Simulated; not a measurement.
**Geometry relaxation of Si4N (part 1 of 3)**

Si4N (slab, 5 atoms in the cell), computed with DFT PBE, scalar-relativistic, plane waves, PAW, PAW set soft_1, spin-polarised.

The structure derives from an entry of the Crystallography Open Database. The input holds or restrains some coordinates. Forces given for the steps count only the free coordinates. Figures and captions count atoms from 1; the log counts them from 0 in places.

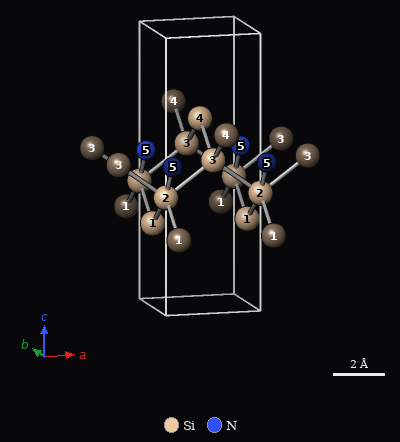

The input geometry (ball-and-stick view of the cell of the calculation, with the vacuum cut short, seen slightly off an axis; neighbours outside the cell are drawn fainter; atoms are numbered from 1 in the order of the input). An atom can appear more than once, as a periodic image.

Summary

| quantity | value |
| --- | --- |
| outcome | converged under the restraints of the input |
| electrons treated | 21 |
| free energy | −2921.6910 eV |
| work function, top face | 5.03 eV |
| work function, bottom face | 4.96 eV |
| Fermi energy | −1.606 eV |
| gap on the k-point mesh | none (metallic) |
| net moment of the cell | 0.14 μB |
| integrated absolute moment | 0.16 μB |
| final volume | 293.35 Å³ |
| work function (upper face) | 5.03 eV |
| largest force (length of the vector) at the end, held atoms and coordinates included | 1.386 eV/Å |
| hardware | 1 thread of Intel Xeon @ 2.50GHz (Skylake/Cascade Lake), 32 GiB of memory available, shared host |
| wall time | 2.7 min |
| peak memory | 0.56 GiB |

Remarks

Warnings of the run: some starting moments were not kept; the exchange-correlation potential is rough where the density is thin.

The input
```yaml
crystal:
  lattice:
    - [3.8675355701, 0.0, 0.0]
    - [0.0, 3.8675355701, 0.0]
    - [0.0, 0.0, 19.6115149602]
  atoms:
    - { symbol: Si, position: [0.0, 0.5, 0.2039618055] }
    - { symbol: Si, position: [0.0, 0.0, 0.2736851449] }
    - { symbol: Si, position: [0.5, 0.0, 0.3452315365] }
    - { symbol: Si, position: [0.5, 0.5, 0.4136098092] }
    - { symbol: "N", position: [1.0, 0.75, 0.344542681], spin: 3.0 }
basis:
  ecutwfc: 420
kpoints:
  mp_grid: { grid: [7, 7, 1] }
hamiltonian:
  xc: pbe
  pseudopotentials: { kind: paw, paw: { folder: soft_1 } }
scf:
  occupations: { method: gaussian, width: 0.05 }
output:
  forces: true
  eigenvalues: true
  populations: true
  write_density: true
  write_potential: true
  elf: true
  volumetric_format: npy
magnetization:
  spin_polarized: true
relax:
  adjacent_minimum: "off"
  f_tol: 0.025
  max_steps: 16
  constraints: [{ sites: [0, 1, 2, 3] }, { sites: [4], fix: xy }]
efield:
  axis: 3
  dipole_correction: true
  ramp_width: 0.04
```

Launch command:
```bash
dft run input.yaml --threads 1 --pin off --max-ram 3072MiB --backend cpu --events-out ev --progress --plain --runs-dir out
```

Log
```
Engine: dft, x86_64-unknown-linux-gnu
Pseudopotentials: kind: paw
Pseudopotential: Si, paw, valence charge 4, recommended cutoff 420 eV (normal), [file]
Pseudopotential: N, paw, valence charge 5, recommended cutoff 420 eV (normal), [file]
Functional definition: PBE
  parameter kappa = 0.804
  parameter beta = 0.06672455060314922
  exchange = pbe_x(kappa = kappa, mu = beta*pi^2/3)
  correlation = pbe_c(beta = beta)
Crystal: 5 atoms, lattice volume = 293.346 Å³
Basis set: ecut = 420 eV, 5801 PW (Γ), exchange–correlation on 54×54×270 points (8 copies of the dense FFT grid, shifted against one another)
Bands: 17, of which v1, the nominal top of the filled ones, is band 11 counted from 1 (10 counted from 0)
Symmetry: 2 space group operations
k-points: 16 of 49 (time reversal used)
Non-local potential: Si, projectors of the file, l = 0: 2, l = 1: 2, l = 2: 1
Non-local potential: N, projectors of the file, l = 0: 2, l = 1: 2, l = 2: 1
PAW form: soft (Blöchl's): semilocal exchange-correlation on the pseudo side does not see the compensation charge
PAW one-centre angular grid: Si, 110 points (default); XC on 64 Gauss nodes
PAW one-centre angular grid: N, 110 points (default); XC on 64 Gauss nodes
Initial density: superposition of atomic densities (neutral atoms: chi_scale 0, normalization atom)
Starting moments: Σ|m| = 3 μB on 1 of 5 sites
Initial wavefunctions: pseudopotential atomic-orbital guess
Functional: x = pbe(κ = 0.804, μ = 0.2195149727645171), c = pbe(β = 0.06672455060314922)
SCF iter   1: F=—  HF=-2921.223445 eV  |F-HF|=—  |Δ(HF+E_count)|=         —  Δρ=4.93e-2 (↑1.70e-2 ↓4.93e-2)  dr2=1.12e1  dr2_m=2.41e0  M=0.919 μB ∫|m|=1.192 μB  β_m=0.30  ethr=3.10e-3  p=0.000 e·Å  D=8.30e-7 V/Å  ΔV_dip=-0.00 eV  dr2_dipole=1.47e-1  V_vac-E_F(+/−)=6.23/6.23 eV  ⟨swp⟩=11.0  Hψ=4922  notcnv=0
efield: sawtooth ramp at fractional position 0.7888 (placed from the atoms, in the widest stretch of the axis that holds none; the zero of the levels goes with the place), width 0.0400; the density the first Hamiltonian is built on has a dipole p = 0.000 e·Å; the dipole correction subtracts the counter field D = 8.30e-7 V/Å, which shifts the + side's vacuum level by -0.00 eV against the − side's; the planar-averaged density in the ramp window peaks in size at 8.8e-7 e/Å³
preconditioner: auto → Resta (q_TF=auto, 1.758 Å⁻¹)  ε∞=2.5  [insulator: Δε(μ)=0.061 eV  Ē_g=7.734 eV  σ=0.050 eV  W_gap=0.58  n_scr=30 (ndim 8)  ℏωp=9.5 eV  f_vac=0.568  D(μ)=2.33/eV (n_scr^D=6)  ε∞_Penn≈2.5  vacuum switching on, ρ_ref=4.3e-3 e/Å³]
spin=Collinear: Resta preconditioning applied to the charge; magnetization (m = ρ↑ − ρ↓) channel mixes plain (no charge-response kernel on spin).
SCF iter   2: F=—  HF=-2920.753035 eV  |F-HF|=—  |Δ(HF+E_count)|=   4.70e-1  Δρ=2.71e-2 (↑2.71e-2 ↓1.96e-2)  dr2=4.61e0  dr2_m=1.23e0  M=0.882 μB ∫|m|=1.197 μB  β_m=0.30  ethr=3.10e-3  p=-0.087 e·Å  D=-5.35e-2 V/Å  ΔV_dip=1.05 eV  dr2_dipole=1.32e0  V_vac-E_F(+/−)=5.59/4.54 eV  ⟨swp⟩=4.0  Hψ=1521  notcnv=0  defer=49  κ⁻¹=1.0e0(r=1)
preconditioner: auto → LDOS  [metal: Δε(μ)=0.011 eV  Ē_g=7.258 eV  σ=0.050 eV  W_gap=0.13  n_scr=30 (ndim 8)  ℏωp=9.5 eV  f_vac=0.569  D(μ)=3.10/eV (n_scr^D=8)]
spin=Collinear: LDOS preconditioning applied to the charge; magnetization (m = ρ↑ − ρ↓) channel mixes plain (no charge-response kernel on spin).
SCF iter   3: F=—  HF=-2920.969417 eV  |F-HF|=—  |Δ(HF+E_count)|=   2.16e-1  Δρ=2.34e-2 (↑1.47e-2 ↓2.34e-2)  dr2=1.37e0  dr2_m=8.56e-1  M=0.804 μB ∫|m|=1.033 μB  β_m=0.30  ethr=3.10e-3  p=-0.030 e·Å  D=-1.82e-2 V/Å  ΔV_dip=0.36 eV  dr2_dipole=1.01e-1  V_vac-E_F(+/−)=5.51/5.15 eV  ⟨swp⟩=3.1  Hψ=1118  notcnv=0  defer=46  κ⁻¹=7.6e-3(r=2)
SCF iter   4: F=—  HF=-2921.056884 eV  |F-HF|=—  |Δ(HF+E_count)|=   8.75e-2  Δρ=1.64e-2 (↑1.64e-2 ↓1.10e-2)  dr2=2.85e-1  dr2_m=4.90e-1  M=0.773 μB ∫|m|=0.970 μB  β_m=0.30  ethr=3.10e-3  p=0.005 e·Å  D=3.11e-3 V/Å  ΔV_dip=-0.06 eV  dr2_dipole=2.57e-3  V_vac-E_F(+/−)=4.62/4.68 eV  ⟨swp⟩=3.5  Hψ=1133  notcnv=0  defer=45  κ⁻¹=1.4e-3(r=3)
SCF iter   5: F=—  HF=-2921.175353 eV  |F-HF|=—  |Δ(HF+E_count)|=   1.18e-1  Δρ=1.22e-2 (↑1.02e-2 ↓1.22e-2)  dr2=4.62e-2  dr2_m=3.33e-1  M=0.737 μB ∫|m|=0.886 μB  β_m=0.30  ethr=1.36e-3  p=0.003 e·Å  D=1.58e-3 V/Å  ΔV_dip=-0.03 eV  dr2_dipole=2.33e-5  V_vac-E_F(+/−)=4.84/4.87 eV  ⟨swp⟩=2.2  Hψ=943  notcnv=0  defer=47  κ⁻¹=2.6e-4(r=4)
SCF iter   6: F=—  HF=-2921.272627 eV  |F-HF|=—  |Δ(HF+E_count)|=   9.73e-2  Δρ=9.54e-3 (↑8.33e-3 ↓9.54e-3)  dr2=1.43e-2  dr2_m=2.14e-1  M=0.696 μB ∫|m|=0.824 μB  β_m=0.30  ethr=2.20e-4  p=0.000 e·Å  D=2.15e-4 V/Å  ΔV_dip=-0.00 eV  dr2_dipole=3.79e-5  V_vac-E_F(+/−)=4.81/4.82 eV  ⟨swp⟩=2.3  Hψ=835  notcnv=0  defer=47  κ⁻¹=2.5e-5(r=5)
SCF iter   7: F=—  HF=-2921.334156 eV  |F-HF|=—  |Δ(HF+E_count)|=   6.15e-2  Δρ=7.55e-3 (↑6.77e-3 ↓7.55e-3)  dr2=4.27e-3  dr2_m=1.38e-1  M=0.676 μB ∫|m|=0.782 μB  β_m=0.30  ethr=6.79e-5  p=-0.000 e·Å  D=-2.04e-4 V/Å  ΔV_dip=0.00 eV  dr2_dipole=5.56e-5  V_vac-E_F(+/−)=4.79/4.78 eV  ⟨swp⟩=2.2  Hψ=916  notcnv=0  defer=47  κ⁻¹=4.9e-6(r=6)
SCF iter   8: F=—  HF=-2921.373178 eV  |F-HF|=—  |Δ(HF+E_count)|=   3.90e-2  Δρ=6.05e-3 (↑5.50e-3 ↓6.05e-3)  dr2=1.73e-3  dr2_m=8.97e-2  M=0.659 μB ∫|m|=0.748 μB  β_m=0.30  ethr=2.03e-5  p=-0.002 e·Å  D=-1.33e-3 V/Å  ΔV_dip=0.03 eV  dr2_dipole=4.44e-6  V_vac-E_F(+/−)=4.79/4.77 eV  ⟨swp⟩=2.0  Hψ=879  notcnv=0  defer=47  κ⁻¹=6.9e-7(r=7)
SCF iter   9: F=—  HF=-2921.398306 eV  |F-HF|=—  |Δ(HF+E_count)|=   2.51e-2  Δρ=4.83e-3 (↑4.53e-3 ↓4.83e-3)  dr2=5.39e-4  dr2_m=5.89e-2  M=0.646 μB ∫|m|=0.721 μB  β_m=1.20  ethr=8.23e-6  p=-0.003 e·Å  D=-1.84e-3 V/Å  ΔV_dip=0.04 eV  dr2_dipole=2.12e-6  V_vac-E_F(+/−)=4.80/4.76 eV  ⟨swp⟩=2.0  Hψ=892  notcnv=0  defer=47
Mixer restart at iter 9: flushing history
spin-set hold released at iteration 9 (site moments contracting): the magnetisation degrees of freedom join the quasi-Newton model from the next iteration; the mixer history was flushed
SCF iter  10: F=—  HF=-2921.433906 eV  |F-HF|=—  |Δ(HF+E_count)|=   3.56e-2  Δρ=1.31e-3 (↑8.59e-4 ↓1.31e-3)  dr2=1.77e-3  dr2_m=3.01e-3  M=0.603 μB ∫|m|=0.645 μB  β_m=0.35  ethr=2.56e-6  p=-0.003 e·Å  D=-1.83e-3 V/Å  ΔV_dip=0.04 eV  dr2_dipole=1.16e-5  V_vac-E_F(+/−)=4.80/4.77 eV  ⟨swp⟩=3.0  Hψ=1347  notcnv=0  defer=47
density mixer auto → msr1: a metal under ldos (density of states about μ 1.07 of a free-electron gas's, 30 screened modes)
SCF iter  11: F=—  HF=-2921.440955 eV  |F-HF|=—  |Δ(HF+E_count)|=   7.05e-3  Δρ=4.87e-4 (↑3.83e-4 ↓4.87e-4)  dr2=1.17e-3  dr2_m=3.22e-4  M=0.586 μB ∫|m|=0.616 μB  β_m=0.68  ethr=2.56e-6  p=-0.003 e·Å  D=-1.89e-3 V/Å  ΔV_dip=0.04 eV  dr2_dipole=1.61e-7  V_vac-E_F(+/−)=4.81/4.77 eV  ⟨swp⟩=3.0  Hψ=1135  notcnv=0  defer=46
SCF iter  12: F=—  HF=-2921.448750 eV  |F-HF|=—  |Δ(HF+E_count)|=   7.79e-3  Δρ=1.35e-4 (↑1.09e-4 ↓1.35e-4)  dr2=1.06e-4  dr2_m=2.61e-5  M=0.571 μB ∫|m|=0.590 μB  β_m=0.77  ethr=2.56e-6  p=-0.003 e·Å  D=-1.68e-3 V/Å  ΔV_dip=0.03 eV  dr2_dipole=1.33e-6  V_vac-E_F(+/−)=4.81/4.78 eV  ⟨swp⟩=3.2  Hψ=1138  notcnv=0  defer=46
SCF iter  13: F=—  HF=-2921.448849 eV  |F-HF|=—  |Δ(HF+E_count)|=   9.91e-5  Δρ=5.17e-5 (↑5.13e-5 ↓5.17e-5)  dr2=1.54e-5  dr2_m=4.85e-6  M=0.568 μB ∫|m|=0.585 μB  β_m=0.79  ethr=7.44e-8  p=-0.003 e·Å  D=-1.71e-3 V/Å  ΔV_dip=0.03 eV  dr2_dipole=3.61e-7  V_vac-E_F(+/−)=4.81/4.78 eV  ⟨swp⟩=21.4  Hψ=6699  notcnv=0
SCF iter  14: F=—  HF=-2921.448872 eV  |F-HF|=—  |Δ(HF+E_count)|=   2.26e-5  Δρ=2.70e-5 (↑1.84e-5 ↓2.70e-5)  dr2=4.56e-6  dr2_m=1.10e-6  M=0.565 μB ∫|m|=0.582 μB  β_m=0.83  ethr=7.35e-8  p=-0.003 e·Å  D=-1.71e-3 V/Å  ΔV_dip=0.03 eV  dr2_dipole=9.31e-7  V_vac-E_F(+/−)=4.81/4.78 eV  ⟨swp⟩=15.8  Hψ=5334  notcnv=0
SCF iter  15: F=—  HF=-2921.448877 eV  |F-HF|=—  |Δ(HF+E_count)|=   4.71e-6  Δρ=1.14e-5 (↑1.14e-5 ↓1.14e-5)  dr2=3.79e-7  dr2_m=3.30e-7  M=0.564 μB ∫|m|=0.580 μB  β_m=0.92  ethr=2.17e-8  p=-0.003 e·Å  D=-1.69e-3 V/Å  ΔV_dip=0.03 eV  dr2_dipole=7.90e-8  V_vac-E_F(+/−)=4.81/4.78 eV  ⟨swp⟩=14.7  Hψ=4998  notcnv=0
SCF iter  16: F=—  HF=-2921.448878 eV  |F-HF|=—  |Δ(HF+E_count)|=   1.47e-6  Δρ=7.75e-6 (↑5.93e-6 ↓7.75e-6)  dr2=3.56e-7  dr2_m=1.13e-7  M=0.562 μB ∫|m|=0.578 μB  β_m=0.96  ethr=1.80e-9  p=-0.003 e·Å  D=-1.69e-3 V/Å  ΔV_dip=0.03 eV  dr2_dipole=1.23e-7  V_vac-E_F(+/−)=4.81/4.78 eV  ⟨swp⟩=12.9  Hψ=4635  notcnv=0
SCF iter  17: F=—  HF=-2921.448879 eV  |F-HF|=—  |Δ(HF+E_count)|=   8.01e-7  Δρ=3.78e-6 (↑3.78e-6 ↓3.02e-6)  dr2=1.95e-8  dr2_m=2.89e-8  M=0.561 μB ∫|m|=0.577 μB  β_m=0.98  ethr=1.69e-9  p=-0.003 e·Å  D=-1.67e-3 V/Å  ΔV_dip=0.03 eV  dr2_dipole=1.00e-9  V_vac-E_F(+/−)=4.81/4.78 eV  ⟨swp⟩=12.6  Hψ=4521  notcnv=0
SCF iter  18: F=-2921.448879 eV  HF=-2921.448879 eV  |F-HF|=8.81e-9  |Δ(HF+E_count)|=   2.49e-7  Δρ=1.47e-6 (↑1.47e-6 ↓1.25e-6)  dr2=5.89e-9  dr2_m=4.11e-9  M=0.560 μB ∫|m|=0.576 μB  ethr=9.28e-11  p=-0.003 e·Å  D=-1.65e-3 V/Å  ΔV_dip=0.03 eV  dr2_dipole=8.46e-11  V_vac-E_F(+/−)=4.81/4.78 eV  ⟨swp⟩=12.0  Hψ=4257  notcnv=0
SCF 1 converged in 18 iterations: F = -2921.448879 eV  dr2 = 5.89e-9
  greatest PAW one-centre occupation: 0.835 electrons in one spin orbital (limit 2), on the N atom at site 4 (counted from 0), in its partial waves of l = 0
relax step   1: F+E_penalty+E_count = -2921.44887926 eV  Δ(F+E_penalty+E_count) = +0.000e0 eV  max|allowed force component| = 2.263e0 eV/Å  Δτ_max = 0.0000 Å  (18 SCF iters, dr2 threshold 1.56e-5 eV, accepted)
Initial density: handed on by an earlier stage of this run
Starting moments: Σ|m| = 3 μB on 1 of 5 sites; this step starts from the density that it was given
Initial wavefunctions: those handed on with the density
iter 1 solved again at ethr=7.25e-5 eV; its pass at ethr=3.10e-3 eV (dr2=1.52e-2 eV) is discarded
SCF iter   1: F=—  HF=-2921.520831 eV  |F-HF|=—  |Δ(HF+E_count)|=         —  Δρ=3.66e-3 (↑2.90e-3 ↓3.66e-3)  dr2=1.52e-2  dr2_m=2.48e-2  M=0.570 μB ∫|m|=0.586 μB  β_m=1.20  ethr=7.25e-5  p=-0.003 e·Å  D=-1.65e-3 V/Å  ΔV_dip=0.03 eV  dr2_dipole=5.17e-5  V_vac-E_F(+/−)=4.82/4.79 eV  ⟨swp⟩=1.4  Hψ=2346  notcnv=0  defer=46
efield: sawtooth ramp at fractional position 0.7888 (handed on by an earlier solve), width 0.0400; the density the first Hamiltonian is built on has a dipole p = -0.003 e·Å; the dipole correction subtracts the counter field D = -1.65e-3 V/Å, which shifts the + side's vacuum level by +0.03 eV against the − side's; the planar-averaged density in the ramp window peaks in size at 1.0e-6 e/Å³
preconditioner: auto → LDOS  [metal: Δε(μ)=0.005 eV  Ē_g=7.144 eV  σ=0.050 eV  W_gap=0.06  n_scr=30 (ndim 8)  ℏωp=9.5 eV  f_vac=0.581  D(μ)=4.20/eV (n_scr^D=10)]
spin=Collinear: LDOS preconditioning applied to the charge; magnetization (m = ρ↑ − ρ↓) channel mixes plain (no charge-response kernel on spin).
SCF iter   2: F=—  HF=-2921.544607 eV  |F-HF|=—  |Δ(HF+E_count)|=   2.38e-2  Δρ=1.00e-3 (↑1.00e-3 ↓7.23e-4)  dr2=5.22e-3  dr2_m=2.38e-4  M=0.555 μB ∫|m|=0.568 μB  β_m=0.31  ethr=7.23e-5  p=-0.002 e·Å  D=-1.53e-3 V/Å  ΔV_dip=0.03 eV  dr2_dipole=1.08e-6  V_vac-E_F(+/−)=4.83/4.80 eV  ⟨swp⟩=2.0  Hψ=971  notcnv=0  defer=46
density mixer auto → msr1: a metal under ldos (density of states about μ 1.07 of a free-electron gas's, 30 screened modes)
SCF iter   3: F=—  HF=-2921.543593 eV  |F-HF|=—  |Δ(HF+E_count)|=   1.01e-3  Δρ=7.20e-4 (↑7.20e-4 ↓4.60e-4)  dr2=1.82e-3  dr2_m=2.62e-4  M=0.552 μB ∫|m|=0.564 μB  β_m=0.57  ethr=2.49e-5  p=-0.002 e·Å  D=-1.32e-3 V/Å  ΔV_dip=0.03 eV  dr2_dipole=7.36e-7  V_vac-E_F(+/−)=4.83/4.80 eV  ⟨swp⟩=1.5  Hψ=652  notcnv=0  defer=46
SCF iter   4: F=—  HF=-2921.543604 eV  |F-HF|=—  |Δ(HF+E_count)|=   1.16e-5  Δρ=1.21e-4 (↑1.21e-4 ↓1.06e-4)  dr2=1.26e-4  dr2_m=1.09e-5  M=0.547 μB ∫|m|=0.559 μB  β_m=0.76  ethr=8.68e-6  p=-0.001 e·Å  D=-7.99e-4 V/Å  ΔV_dip=0.02 eV  dr2_dipole=3.14e-6  V_vac-E_F(+/−)=4.82/4.81 eV  ⟨swp⟩=1.9  Hψ=763  notcnv=0  defer=46
iter 5 did not close the SCF: its close was put off for a magnetic moment that had not settled (scf_convergence_deferred on its scf_iter line)
SCF iter   5: F=-2921.543648 eV  HF=-2921.543652 eV  |F-HF|=4.66e-6  |Δ(HF+E_count)|=   4.79e-5  Δρ=3.39e-5 (↑2.76e-5 ↓3.39e-5)  dr2=1.44e-5  dr2_m=1.24e-6  M=0.543 μB ∫|m|=0.555 μB  β_m=0.83  ethr=4.76e-7  p=-0.001 e·Å  D=-4.89e-4 V/Å  ΔV_dip=0.01 eV  dr2_dipole=3.34e-7  V_vac-E_F(+/−)=4.82/4.81 eV  ⟨swp⟩=19.2  Hψ=6252  notcnv=0
iter 6 did not close the SCF: its close was put off for a magnetic moment that had not settled (scf_convergence_deferred on its scf_iter line)
SCF iter   6: F=-2921.543658 eV  HF=-2921.543657 eV  |F-HF|=5.17e-7  |Δ(HF+E_count)|=   5.10e-6  Δρ=1.50e-5 (↑9.27e-6 ↓1.50e-5)  dr2=7.48e-7  dr2_m=3.05e-7  M=0.541 μB ∫|m|=0.553 μB  β_m=0.88  ethr=6.87e-8  p=-0.001 e·Å  D=-3.87e-4 V/Å  ΔV_dip=0.01 eV  dr2_dipole=5.28e-8  V_vac-E_F(+/−)=4.82/4.81 eV  ⟨swp⟩=12.9  Hψ=5014  notcnv=0
iter 7 did not close the SCF: its close was put off for a magnetic moment that had not settled (scf_convergence_deferred on its scf_iter line)
SCF iter   7: F=-2921.543659 eV  HF=-2921.543658 eV  |F-HF|=7.86e-8  |Δ(HF+E_count)|=   1.19e-6  Δρ=7.55e-6 (↑6.05e-6 ↓7.55e-6)  dr2=2.03e-7  dr2_m=1.06e-7  M=0.540 μB ∫|m|=0.552 μB  β_m=0.94  ethr=3.56e-9  p=-0.001 e·Å  D=-3.67e-4 V/Å  ΔV_dip=0.01 eV  dr2_dipole=4.04e-8  V_vac-E_F(+/−)=4.82/4.81 eV  ⟨swp⟩=11.0  Hψ=4360  notcnv=0
SCF iter   8: F=-2921.543659 eV  HF=-2921.543659 eV  |F-HF|=5.82e-9  |Δ(HF+E_count)|=   3.23e-7  Δρ=4.39e-6 (↑3.41e-6 ↓4.39e-6)  dr2=7.86e-8  dr2_m=3.60e-8  M=0.539 μB ∫|m|=0.551 μB  ethr=9.64e-10  p=-0.001 e·Å  D=-3.58e-4 V/Å  ΔV_dip=0.01 eV  dr2_dipole=1.88e-8  V_vac-E_F(+/−)=4.82/4.81 eV  ⟨swp⟩=9.2  Hψ=4117  notcnv=0
SCF 2 converged in 8 iterations: F = -2921.543659 eV  dr2 = 7.86e-8
[... from here on the iterations of each SCF are left out, up to the last one ...]
relax step   2: F+E_penalty+E_count = -2921.54365881 eV  Δ(F+E_penalty+E_count) = -9.478e-2 eV  max|allowed force component| = 1.636e0 eV/Å  Δτ_max = 0.0489 Å  (8 SCF iters, dr2 threshold 1.00e-4 eV, accepted)
efield: sawtooth ramp at fractional position 0.7888 (handed on by an earlier solve), width 0.0400; the density the first Hamiltonian is built on has a dipole p = -0.001 e·Å; the dipole correction subtracts the counter field D = -3.59e-4 V/Å, which shifts the + side's vacuum level by +0.01 eV against the − side's; the planar-averaged density in the ramp window peaks in size at 6.5e-7 e/Å³
preconditioner: auto → LDOS  [metal: Δε(μ)=0.009 eV  Ē_g=7.113 eV  σ=0.050 eV  W_gap=0.10  n_scr=30 (ndim 8)  ℏωp=9.5 eV  f_vac=0.581  D(μ)=3.41/eV (n_scr^D=8)]
spin=Collinear: LDOS preconditioning applied to the charge; magnetization (m = ρ↑ − ρ↓) channel mixes plain (no charge-response kernel on spin).
density mixer auto → msr1: a metal under ldos (density of states about μ 1.08 of a free-electron gas's, 30 screened modes)
SCF 3 converged in 9 iterations: F = -2921.675527 eV  dr2 = 2.70e-7
```
